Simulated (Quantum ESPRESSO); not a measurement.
# ZrO2: electronic free energy of the static lattice less the lowest against volume, fitted and tested on a withheld row

The database entry behind the starting cell differs from later determinations by our own check (about 0.5 % short), so it need not match the best structure at ambient conditions.

System: ZrO2, 1 Zr and 2 O in the cell, space group Fm-3m. From the study “ZrO2 (Fm-3m): phonons against volume”.

Method: DFT LDA, scalar-relativistic, plane waves, GBRV ultrasoft pseudopotentials (Quantum ESPRESSO 7.5). Settings shared by all rows: cutoff 45 Ry, 8×8×8 k-mesh, fixed occupations, SCF threshold 1.00e-12 Ry. Imaginary modes appear at V/V0 = 0.97, 0.985, 1, 1.015, 1.03 and 1.05, so too few stable volumes remain for a free-energy fit. The printed pressures lie 0.14 GPa below −dE/dV of the same runs on average, in a series that spans 21 GPa: energy and stress disagree, as they do when the basis is incomplete, so the pressures are not converged. The supercell is small, so only a few wavevectors are exact.

Each row is one run; the cell is scaled evenly and the fractional positions agree within 0.0002.

Results; the value marked ? is withheld (times on 8 MPI ranks of Intel Xeon at 2.70GHz, shared host):

```csv
volume (Å³/atom),electronic free energy of the static lattice less the lowest (meV/atom),time
10.276,8.91,5.5 s
10.435,?,4.3 s
10.594,0.00,3.6 s
10.753,1.76,3.6 s
10.912,7.24,5.4 s
11.124,19.91,4.4 s
```

Q: Choose a law, fit it, and give the withheld electronic free energy of the static lattice less the lowest (volume = 10.435 Å³/atom).

**Law.** Energy against volume follows the Birch–Murnaghan form, which is a polynomial in the Eulerian strain: second order (which fixes B′ at 4), a parabola in t = (V/10.753)^(−2/3) − 1. In symbols, E = c0 + c1 t + c2 t², with electronic free energy of the static lattice less the lowest in meV/atom.

**Fit.** Least squares on 5 rows gives c0 = 1.754, c1 = -371.745 and c2 = 19690.6.

```csv
volume (Å³/atom),t,computed,fit,computed − fit
10.276,0.030711,8.91,8.909,0.001
10.594,0.0099808,0.00,0.005,-0.005
10.753,0,1.76,1.754,0.006
10.912,-0.0097378,7.24,7.241,-0.001
11.124,-0.02236,19.91,19.911,-0.001
```

The slope vanishes at t = 0.00944, so the minimum lies at V = 10.753 × (1 + t)^(−3/2) = 10.6 Å³/atom. There B = V d²E/dV² = (4/9)(1 + t)² (d²E/dt²) / V = 270 GPa.

**Prediction.** At volume = 10.435 Å³/atom, t = 0.020214, so the law predicts 2.285 meV/atom. The computed value is 2.27 meV/atom, 0.015 below the prediction. The row lies between fitted rows, so this is an interpolation. The miss is 4.3 times the rms residual of the fit, 0.004.

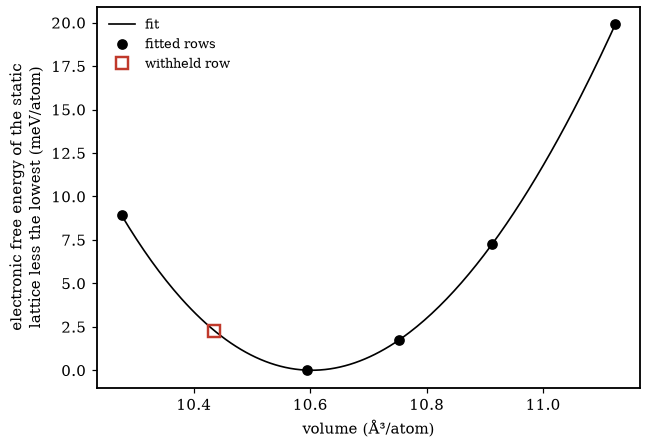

The rows, the fitted law and the withheld row.

[Logs are printed without paths, hosts, clocks, repeated set-up lines and the standing remarks that a program may print on its own settings, such as how far it seeks lower states.]

[Hosts, paths, dates, database ids (printed as entryN), source tags and the programs' standing remarks are cut or masked in the printed files.]

[A step with changed settings may run another functional than the one named; its input shows which.]
